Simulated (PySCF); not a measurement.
# Propanal (C3H6O): electronic excitations at several levels of theory

Aim: compute the electronic excitations of Propanal (C3H6O) (`CCC=O`) at several levels, and see how far they spread and what each costs.

Computed with PySCF 2.14.0, with density-fitted response routines of our own, on a single molecule in the gas phase. Atoms are numbered from 0 throughout.

**Experimental background.**

NIST CCCBDB Release 22 (SRD 101), experimental dipoles reports, for the gas: dipole moment 2.52 D.

From NIST CCCBDB Release 22 (SRD 101), experimental polarizabilities, for the gas: polarisability 6.35 Å³.

How close the calculation comes is told below.

## 1. The starting structure

10 atoms, charge 0, multiplicity 1; geometry from: MMFF94s.

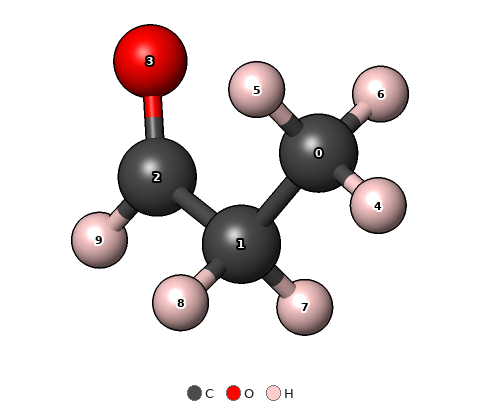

The starting geometry (carbon dark grey, oxygen red, hydrogen pink), atoms numbered; sticks join atoms by distance.

## 2. Optimising the geometry at PBE0-D3(BJ)/def2-SVP

What the job is given:

```
{"job": {"xc": "PBE0", "basis": "def2-SVP", "d3": "d3bj", "grid": 1, "kind": "geom"}, "charge": 0, "multiplicity": 1}
C     -1.047401     0.504422    -0.090113
C      0.017578    -0.570546    -0.188098
C      1.364988    -0.102946     0.304464
O      1.598451     1.019052     0.740967
H     -2.006642     0.125856    -0.456182
H     -0.775928     1.382375    -0.685634
H     -1.181429     0.831897     0.946199
H     -0.272028    -1.441896     0.407874
H      0.134627    -0.889852    -1.228602
H      2.167783    -0.858361     0.249125
```

Standard output:

```text
step   0  E = -192.77970215  max force = 0.036547
step   1  E = -192.78045079  max force = 0.015591
step   2  E = -192.78089668  max force = 0.011581
step   3  E = -192.78090133  max force = 0.008907
step   4  E = -192.78138756  max force = 0.002180
step   5  E = -192.78143499  max force = 0.001645
step   6  E = -192.78148830  max force = 0.001306
step   7  E = -192.78158257  max force = 0.001048
step   8  E = -192.78159607  max force = 0.000444
optimisation converged
```

Run time: 12 s. Hardware: 1 thread, shared host.

Along the way:

```tsv
step	energy from step 0 (eV)	largest force component (eV/Å)
0	0.0000	1.8793
1	-0.0204	0.8017
2	-0.0325	0.5955
3	-0.0326	0.4580
4	-0.0459	0.1121
5	-0.0472	0.0846
6	-0.0486	0.0672
7	-0.0512	0.0539
8	-0.0515	0.0228
```

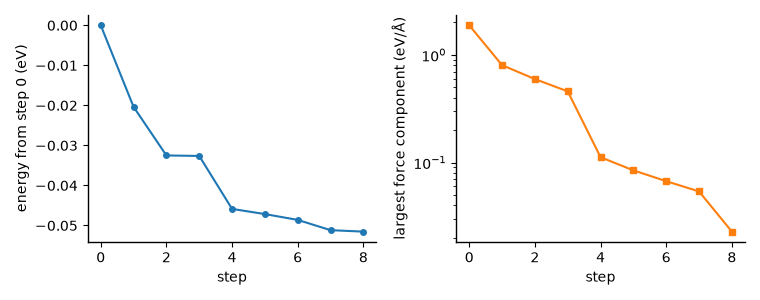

Energy and largest force along the relaxation.

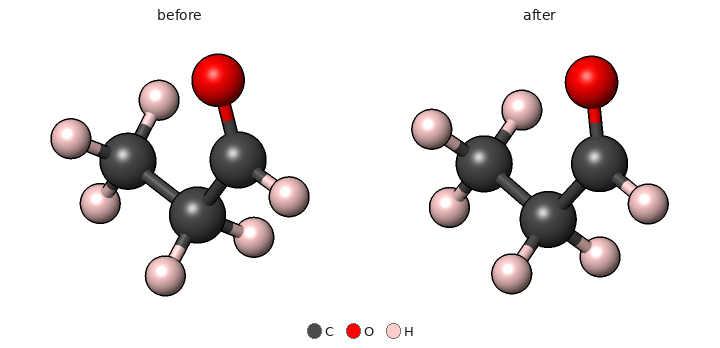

The geometry before (left) and after (right).

Distances of close pairs at the start and the end, largest changes first:

```tsv
bond	before (Å)	after (Å)	change (Å)
C2–O3	1.226	1.202	-0.025
C2–H9	1.104	1.123	+0.019
C1–H7	1.095	1.107	+0.012
C1–H8	1.095	1.106	+0.012
C1–C2	1.509	1.502	-0.007
C0–H4	1.094	1.099	+0.005
C0–H5	1.095	1.100	+0.005
C0–H6	1.095	1.100	+0.005
```

The end geometry stands in the next job.

```tsv
at the end point	value
point group (found at 0.08 Å tolerance)	Cs
rotational constants (GHz, main isotopes)	16.799, 5.914, 4.623
dipole moment (D)	2.55
```

## 3. TDDFT and polarisability: wB97X-D/def2-SVPD

What the job is given:

```
{"job": {"kind": "uv", "xc": "wB97X-D", "basis": "def2-SVPD", "ip": true}, "charge": 0, "multiplicity": 1}
C     -1.052063     0.529275    -0.091922
C     -0.011271    -0.571013    -0.089037
C      1.380969    -0.095214     0.212844
O      1.679526     1.043549     0.453900
H     -2.048016     0.134736    -0.338331
H     -0.796414     1.307545    -0.825658
H     -1.106985     1.020948     0.890132
H     -0.245878    -1.364883     0.645288
H      0.036255    -1.104919    -1.056865
H      2.163877    -0.900022     0.199654
```

Method: TDDFT wB97X-D/def2-SVPD, vertical, gas phase, core orbitals frozen in the response.

Standard output:

```text
coarse grid: 8064 points
cycle   1  E = -192.7874741832  dE =  4.517e-01  |g| = 7.729e-01  |ddm| = 3.708e+00
cycle   2  E = -192.6174773740  dE =  1.700e-01  |g| = 1.266e+00  |ddm| = 1.825e+00
cycle   3  E = -192.9154311051  dE = -2.980e-01  |g| = 4.474e-02  |ddm| = 1.142e+00
cycle   4  E = -192.9158793184  dE = -4.482e-04  |g| = 2.747e-02  |ddm| = 9.505e-02
cycle   5  E = -192.9160634205  dE = -1.841e-04  |g| = 6.180e-03  |ddm| = 4.318e-02
cycle   6  E = -192.9160763031  dE = -1.288e-05  |g| = 1.432e-03  |ddm| = 1.555e-02
cycle   7  E = -192.9160772931  dE = -9.900e-07  |g| = 2.593e-04  |ddm| = 5.122e-03
final grid: 77064 points
cycle   8  E = -192.9508473849  dE = -6.470e-05  |g| = 4.030e-03  |ddm| = 8.119e-02
cycle   9  E = -192.9508479244  dE = -5.395e-07  |g| = 4.275e-03  |ddm| = 1.302e-02
cycle  10  E = -192.9508512926  dE = -3.368e-06  |g| = 8.707e-04  |ddm| = 4.072e-03
cycle  11  E = -192.9508514317  dE = -1.391e-07  |g| = 3.251e-04  |ddm| = 1.431e-03
cycle  12  E = -192.9508514610  dE = -2.928e-08  |g| = 3.647e-05  |ddm| = 5.752e-04
cycle  13  E = -192.9508514618  dE = -7.731e-10  |g| = 1.464e-05  |ddm| = 1.205e-04
converged SCF energy = -192.9508514618

Static polarisability (au): isotropic 41.238, principal 33.913 44.499 45.303

Singlet excitations
state   eV       nm        f      main configurations
  1   4.4175    280.7   0.00020   H->L 0.99
  2   7.4968    165.4   0.02266   H->L+1 0.85
  3   8.3729    148.1   0.08192   H->L+2 0.78, H->L+5 0.14
  4   8.5111    145.7   0.10424   H-1->L 0.87
  5   8.6057    144.1   0.00078   H-2->L 0.73, H-3->L 0.15, H-5->L 0.10
  6   8.7893    141.1   0.01920   H->L+3 0.75
  7   8.9622    138.3   0.00648   H->L+4 0.67, H-3->L 0.20
  8   8.9772    138.1   0.00621   H-3->L 0.55, H->L+4 0.28
  9   9.6823    128.1   0.00989   H-1->L+1 0.81
 10   9.6851    128.0   0.07454   H-4->L 0.38, H->L+5 0.26, H->L+8 0.10

Triplet excitations (Tamm-Dancoff, eV): 3.8590 6.2005 7.3705 8.0235
Vertical ionisation energy (delta-SCF) = 10.0495 eV
```

Wall time 13 s (1 thread, shared host).

The orbitals next to the gap, with their largest atomic shares:

```tsv
orbital	eV	atoms
HOMO−3	-12.91	C0 36 %, C1 21 %, H4 15 %
HOMO−2	-12.44	C0 35 %, C1 19 %, H4 10 %
HOMO−1	-11.84	C1 22 %, C0 21 %, O3 14 %
HOMO	-9.44	O3 59 %, C2 16 %, C1 11 %
LUMO	1.21	C2 42 %, O3 35 %, C1 9 %
LUMO+1	2.30	C1 20 %, C2 19 %, C0 16 %
LUMO+2	3.00	C0 20 %, H9 16 %, O3 11 %
```

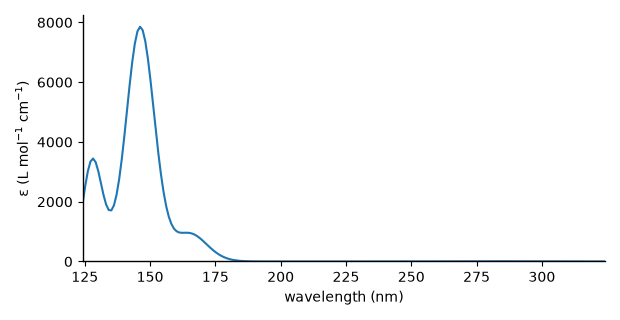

Absorption spectrum: each of the 10 states is a Gaussian band of 0.4 eV half-width at 1/e. Beyond the last state computed it falls off for lack of states.

Further results of this job:

```tsv
property	computed	measured
dipole moment (D)	2.85	2.52
polarisability (Å³)	6.11	6.35
HOMO–LUMO gap (eV)	10.66	–
−ε(HOMO) (eV)	9.44	–
```

Measured: gas; NIST CCCBDB Release 22 (SRD 101), experimental dipoles; gas; NIST CCCBDB Release 22 (SRD 101), experimental polarizabilities.

## 4. TDDFT and polarisability: LC-wPBE/def2-SVPD

The job, as its differences from that of step 3:

```diff
@@ -1,2 +1,2 @@
-{"job": {"kind": "uv", "xc": "wB97X-D", "basis": "def2-SVPD", "ip": true}, "charge": 0, "multiplicity": 1}
+{"job": {"kind": "uv", "xc": "LC-wPBE", "basis": "def2-SVPD", "ip": true}, "charge": 0, "multiplicity": 1}
 C     -1.052063     0.529275    -0.091922
```

Method: TDDFT LC-wPBE/def2-SVPD, vertical, gas phase, core orbitals frozen in the response.

Standard output:

```text
coarse grid: 8064 points
cycle   1  E = -192.7229789132  dE =  5.091e-01  |g| = 7.873e-01  |ddm| = 3.659e+00
cycle   2  E = -192.6117195827  dE =  1.113e-01  |g| = 1.169e+00  |ddm| = 1.673e+00
cycle   3  E = -192.8572556570  dE = -2.455e-01  |g| = 3.968e-02  |ddm| = 1.027e+00
cycle   4  E = -192.8578027243  dE = -5.471e-04  |g| = 1.842e-02  |ddm| = 9.607e-02
cycle   5  E = -192.8579082240  dE = -1.055e-04  |g| = 6.459e-03  |ddm| = 4.111e-02
cycle   6  E = -192.8579243475  dE = -1.612e-05  |g| = 1.700e-03  |ddm| = 1.664e-02
cycle   7  E = -192.8579261247  dE = -1.777e-06  |g| = 3.680e-04  |ddm| = 6.517e-03
final grid: 77064 points
cycle   8  E = -192.8978869084  dE = -1.627e-05  |g| = 3.079e-03  |ddm| = 4.038e-02
cycle   9  E = -192.8978874334  dE = -5.250e-07  |g| = 3.074e-03  |ddm| = 7.745e-03
cycle  10  E = -192.8978892424  dE = -1.809e-06  |g| = 5.346e-04  |ddm| = 2.849e-03
cycle  11  E = -192.8978893127  dE = -7.034e-08  |g| = 1.778e-04  |ddm| = 6.942e-04
cycle  12  E = -192.8978893208  dE = -8.100e-09  |g| = 2.206e-05  |ddm| = 3.346e-04
cycle  13  E = -192.8978893211  dE = -2.921e-10  |g| = 1.037e-05  |ddm| = 5.893e-05
converged SCF energy = -192.8978893211

Static polarisability (au): isotropic 40.239, principal 33.184 43.246 44.287

Singlet excitations
state   eV       nm        f      main configurations
  1   4.3773    283.2   0.00019   H->L 0.97
  2   7.8000    159.0   0.02285   H->L+1 0.76, H->L+2 0.09, H->L+3 0.08
  3   8.8090    140.7   0.09228   H->L+2 0.65, H->L+5 0.24
  4   8.9597    138.4   0.12469   H-1->L 0.66, H->L+3 0.16
  5   8.9859    138.0   0.00510   H-2->L 0.56, H-5->L 0.23, H-3->L 0.15
  6   9.2331    134.3   0.05377   H->L+3 0.54, H-1->L 0.21, H->L+6 0.09
  7   9.2823    133.6   0.01011   H->L+4 0.87
  8   9.4131    131.7   0.00021   H-3->L 0.67, H-7->L 0.11
  9  10.0234    123.7   0.00007   H-1->L+1 0.86
 10  10.1931    121.6   0.03637   H-4->L 0.52, H->L+8 0.21

Triplet excitations (Tamm-Dancoff, eV): 3.7284 6.0944 7.5548 8.1400
Vertical ionisation energy (delta-SCF) = 10.1694 eV
```

Wall time 17 s (1 thread, shared host).

This run: HOMO -10.28 eV, LUMO 1.83 eV; lowest singlet 4.38 eV.

## 5. TDDFT and polarisability: PBE0/6-31G*

The job, as its differences from that of step 4:

```diff
@@ -1,2 +1,2 @@
-{"job": {"kind": "uv", "xc": "LC-wPBE", "basis": "def2-SVPD", "ip": true}, "charge": 0, "multiplicity": 1}
+{"job": {"kind": "uv", "xc": "PBE0", "basis": "6-31G*"}, "charge": 0, "multiplicity": 1}
 C     -1.052063     0.529275    -0.091922
```

Level: TDDFT PBE0/6-31G*, vertical, gas phase, core orbitals frozen in the response.

Standard output:

```text
coarse grid: 8064 points
cycle   1  E = -192.8240863071  dE =  3.906e-01  |g| = 7.613e-01  |ddm| = 2.759e+00
cycle   2  E = -192.4366729055  dE =  3.874e-01  |g| = 1.580e+00  |ddm| = 2.377e+00
cycle   3  E = -192.9449028077  dE = -5.082e-01  |g| = 1.229e-01  |ddm| = 1.809e+00
cycle   4  E = -192.9481059763  dE = -3.203e-03  |g| = 5.632e-02  |ddm| = 1.575e-01
cycle   5  E = -192.9488571743  dE = -7.512e-04  |g| = 7.759e-03  |ddm| = 5.258e-02
cycle   6  E = -192.9488697786  dE = -1.260e-05  |g| = 2.531e-03  |ddm| = 7.241e-03
cycle   7  E = -192.9488711390  dE = -1.360e-06  |g| = 7.186e-04  |ddm| = 3.636e-03
final grid: 77064 points
cycle   8  E = -192.9128525711  dE = -5.204e-06  |g| = 9.906e-03  |ddm| = 1.563e-02
cycle   9  E = -192.9128061557  dE =  4.642e-05  |g| = 1.829e-02  |ddm| = 2.176e-02
cycle  10  E = -192.9128732825  dE = -6.713e-05  |g| = 1.944e-03  |ddm| = 1.492e-02
cycle  11  E = -192.9128741511  dE = -8.686e-07  |g| = 8.945e-05  |ddm| = 1.714e-03
cycle  12  E = -192.9128741527  dE = -1.551e-09  |g| = 4.456e-05  |ddm| = 1.265e-04
cycle  13  E = -192.9128741531  dE = -4.804e-10  |g| = 1.028e-05  |ddm| = 5.531e-05
converged SCF energy = -192.9128741531

Static polarisability (au): isotropic 33.932, principal 26.785 37.003 38.008

Singlet excitations
state   eV       nm        f      main configurations
  1   4.4672    277.5   0.00005   H->L 0.99
  2   8.4346    147.0   0.06137   H-1->L 0.83, H->L+1 0.11
  3   8.5392    145.2   0.00106   H-2->L 0.88
  4   8.8367    140.3   0.00239   H-4->L 0.51, H-3->L 0.29, H->L+1 0.11
  5   8.8503    140.1   0.01538   H->L+1 0.71, H-4->L 0.21
  6   9.5467    129.9   0.12804   H->L+2 0.87
  7   9.9087    125.1   0.00331   H-5->L 0.92
  8   9.9567    124.5   0.00913   H->L+3 0.98
  9  10.0549    123.3   0.13945   H-3->L 0.49, H-4->L 0.16, H->L+2 0.12
 10  10.4690    118.4   0.05237   H->L+4 0.93

Triplet excitations (Tamm-Dancoff, eV): 3.7992 6.0310 7.8768 8.2707
```

Run time: 2.9 s. Hardware: 1 thread, shared host.

Key values: HOMO -7.17 eV, LUMO -0.19 eV; lowest singlet 4.47 eV.

## 6. Excited states and response: PBE0/def2-SVP

The job, as its differences from that of step 5:

```diff
@@ -1,2 +1,2 @@
-{"job": {"kind": "uv", "xc": "PBE0", "basis": "6-31G*"}, "charge": 0, "multiplicity": 1}
+{"job": {"kind": "uv", "xc": "PBE0", "basis": "def2-SVP"}, "charge": 0, "multiplicity": 1}
 C     -1.052063     0.529275    -0.091922
```

Level: TDDFT PBE0/def2-SVP, vertical, gas phase, core orbitals frozen in the response.

Standard output:

```text
coarse grid: 8064 points
cycle   1  E = -192.6223781270  dE =  3.627e-01  |g| = 7.501e-01  |ddm| = 3.087e+00
cycle   2  E = -192.2234725473  dE =  3.989e-01  |g| = 1.591e+00  |ddm| = 3.343e+00
cycle   3  E = -192.7398078090  dE = -5.163e-01  |g| = 1.087e-01  |ddm| = 2.617e+00
cycle   4  E = -192.7421565831  dE = -2.349e-03  |g| = 5.815e-02  |ddm| = 1.548e-01
cycle   5  E = -192.7429750643  dE = -8.185e-04  |g| = 7.583e-03  |ddm| = 5.833e-02
cycle   6  E = -192.7429872502  dE = -1.219e-05  |g| = 2.287e-03  |ddm| = 8.075e-03
cycle   7  E = -192.7429883257  dE = -1.076e-06  |g| = 7.155e-04  |ddm| = 4.451e-03
final grid: 77064 points
cycle   8  E = -192.7765798754  dE = -5.646e-06  |g| = 1.004e-02  |ddm| = 2.006e-02
cycle   9  E = -192.7765293816  dE =  5.049e-05  |g| = 1.888e-02  |ddm| = 2.706e-02
cycle  10  E = -192.7766006546  dE = -7.127e-05  |g| = 1.809e-03  |ddm| = 1.958e-02
cycle  11  E = -192.7766014228  dE = -7.682e-07  |g| = 7.913e-05  |ddm| = 1.837e-03
cycle  12  E = -192.7766014241  dE = -1.301e-09  |g| = 3.966e-05  |ddm| = 1.614e-04
cycle  13  E = -192.7766014245  dE = -3.828e-10  |g| = 9.122e-06  |ddm| = 5.689e-05
converged SCF energy = -192.7766014245

Static polarisability (au): isotropic 34.980, principal 27.820 38.176 38.943

Singlet excitations
state   eV       nm        f      main configurations
  1   4.4357    279.5   0.00008   H->L 0.99
  2   7.9447    156.1   0.01414   H->L+1 0.88, H-1->L 0.11
  3   8.4040    147.5   0.07353   H-1->L 0.80, H->L+1 0.09
  4   8.4640    146.5   0.00113   H-2->L 0.89
  5   8.7481    141.7   0.11371   H->L+2 0.96
  6   8.7820    141.2   0.00034   H-4->L 0.60, H-3->L 0.32
  7   9.2142    134.6   0.01399   H->L+3 0.99
  8   9.6145    129.0   0.07009   H->L+4 0.88
  9   9.8457    125.9   0.00253   H-5->L 0.93
 10   9.9879    124.1   0.11877   H-3->L 0.46, H-4->L 0.25, H->L+4 0.08

Triplet excitations (Tamm-Dancoff, eV): 3.7524 6.0172 7.6465 7.8094
```

It took 3.7 s on 1 thread, shared host.

This run: HOMO -7.31 eV, LUMO -0.37 eV; lowest singlet 4.44 eV.

## 7. TDDFT and polarisability: PBE0/def2-TZVP

The job, as its differences from that of step 6:

```diff
@@ -1,2 +1,2 @@
-{"job": {"kind": "uv", "xc": "PBE0", "basis": "def2-SVP"}, "charge": 0, "multiplicity": 1}
+{"job": {"kind": "uv", "xc": "PBE0", "basis": "def2-TZVP"}, "charge": 0, "multiplicity": 1}
 C     -1.052063     0.529275    -0.091922
```

Method: TDDFT PBE0/def2-TZVP, vertical, gas phase, core orbitals frozen in the response.

Standard output:

```text
coarse grid: 8064 points
cycle   1  E = -192.8767881143  dE =  3.833e-01  |g| = 7.732e-01  |ddm| = 2.198e+00
cycle   2  E = -192.4563335776  dE =  4.205e-01  |g| = 1.656e+00  |ddm| = 5.135e+00
cycle   3  E = -192.9945816158  dE = -5.382e-01  |g| = 1.272e-01  |ddm| = 4.458e+00
cycle   4  E = -192.9976017167  dE = -3.020e-03  |g| = 6.659e-02  |ddm| = 1.236e-01
cycle   5  E = -192.9986197810  dE = -1.018e-03  |g| = 8.635e-03  |ddm| = 4.672e-02
cycle   6  E = -192.9986353105  dE = -1.553e-05  |g| = 2.331e-03  |ddm| = 9.609e-03
cycle   7  E = -192.9986363401  dE = -1.030e-06  |g| = 8.111e-04  |ddm| = 5.654e-03
final grid: 77064 points
cycle   8  E = -192.9917843550  dE = -2.889e-05  |g| = 1.048e-02  |ddm| = 3.639e-02
cycle   9  E = -192.9917322844  dE =  5.207e-05  |g| = 1.972e-02  |ddm| = 2.128e-02
cycle  10  E = -192.9918049928  dE = -7.271e-05  |g| = 2.046e-03  |ddm| = 1.759e-02
cycle  11  E = -192.9918058778  dE = -8.850e-07  |g| = 1.793e-04  |ddm| = 2.255e-03
cycle  12  E = -192.9918058851  dE = -7.306e-09  |g| = 5.426e-05  |ddm| = 1.683e-04
cycle  13  E = -192.9918058857  dE = -6.228e-10  |g| = 1.692e-05  |ddm| = 6.905e-05
converged SCF energy = -192.9918058857

Static polarisability (au): isotropic 39.849, principal 32.081 43.684 43.780

Singlet excitations
state   eV       nm        f      main configurations
  1   4.4087    281.2   0.00013   H->L 0.99
  2   7.4003    167.5   0.00827   H->L+1 0.96
  3   8.1548    152.0   0.09061   H->L+2 0.69, H-1->L 0.28
  4   8.2431    150.4   0.07992   H-1->L 0.63, H->L+2 0.27
  5   8.3281    148.9   0.00048   H-2->L 0.89
  6   8.6322    143.6   0.00062   H-3->L 0.76, H-4->L 0.16
  7   8.7395    141.9   0.01403   H->L+3 0.99
  8   8.9315    138.8   0.06626   H->L+4 0.93
  9   9.4788    130.8   0.02977   H->L+5 0.67, H-4->L 0.20
 10   9.6406    128.6   0.00140   H-1->L+1 0.98

Triplet excitations (Tamm-Dancoff, eV): 3.7601 6.0136 7.1869 7.7577
```

It took 8.9 s on 1 thread, shared host.

In short: HOMO -7.43 eV, LUMO -0.58 eV; lowest singlet 4.41 eV.

## 8. TDDFT and polarisability: PBE0/aug-cc-pVDZ

The job, as its differences from that of step 7:

```diff
@@ -1,2 +1,2 @@
-{"job": {"kind": "uv", "xc": "PBE0", "basis": "def2-TZVP"}, "charge": 0, "multiplicity": 1}
+{"job": {"kind": "uv", "xc": "PBE0", "basis": "aug-cc-pVDZ"}, "charge": 0, "multiplicity": 1}
 C     -1.052063     0.529275    -0.091922
```

Method: TDDFT PBE0/aug-cc-pVDZ, vertical, gas phase, core orbitals frozen in the response.

Standard output:

```text
coarse grid: 8064 points
cycle   1  E = -192.8221811887  dE =  4.031e-01  |g| = 7.337e-01  |ddm| = 6.540e+00
cycle   2  E = -192.4165490359  dE =  4.056e-01  |g| = 1.593e+00  |ddm| = 3.038e+00
cycle   3  E = -192.9344347143  dE = -5.179e-01  |g| = 1.165e-01  |ddm| = 2.235e+00
cycle   4  E = -192.9371033854  dE = -2.669e-03  |g| = 5.993e-02  |ddm| = 3.089e-01
cycle   5  E = -192.9379690234  dE = -8.656e-04  |g| = 7.244e-03  |ddm| = 1.100e-01
cycle   6  E = -192.9379806721  dE = -1.165e-05  |g| = 1.886e-03  |ddm| = 1.538e-02
cycle   7  E = -192.9379813628  dE = -6.907e-07  |g| = 6.755e-04  |ddm| = 4.000e-03
final grid: 77064 points
cycle   8  E = -192.9422025051  dE = -8.704e-06  |g| = 9.666e-03  |ddm| = 1.148e-01
cycle   9  E = -192.9421590802  dE =  4.342e-05  |g| = 1.773e-02  |ddm| = 3.880e-02
cycle  10  E = -192.9422220472  dE = -6.297e-05  |g| = 2.130e-03  |ddm| = 2.245e-02
cycle  11  E = -192.9422230706  dE = -1.023e-06  |g| = 1.043e-04  |ddm| = 3.346e-03
cycle  12  E = -192.9422230729  dE = -2.292e-09  |g| = 4.931e-05  |ddm| = 3.293e-04
cycle  13  E = -192.9422230735  dE = -5.631e-10  |g| = 1.399e-05  |ddm| = 1.250e-04
converged SCF energy = -192.9422230735

Static polarisability (au): isotropic 42.303, principal 34.191 46.140 46.578

Singlet excitations
state   eV       nm        f      main configurations
  1   4.3690    283.8   0.00022   H->L 0.99
  2   6.3280    195.9   0.01967   H->L+1 0.95
  3   6.8733    180.4   0.04152   H->L+2 0.95
  4   7.0845    175.0   0.00867   H->L+3 0.98
  5   7.2042    172.1   0.00295   H->L+4 0.94
  6   7.7250    160.5   0.03087   H->L+5 0.94
  7   8.0824    153.4   0.08295   H-1->L 0.78, H->L+7 0.13
  8   8.0881    153.3   0.00363   H->L+6 0.94
  9   8.2052    151.1   0.01204   H->L+7 0.78, H-1->L 0.11
 10   8.2643    150.0   0.00096   H-2->L 0.89

Triplet excitations (Tamm-Dancoff, eV): 3.7275 6.0214 6.1801 6.7433
```

It took 7.4 s on 1 thread, shared host.

Key values: HOMO -7.43 eV, LUMO -0.67 eV; lowest singlet 4.37 eV.

(Continued in part 2 of 2.)
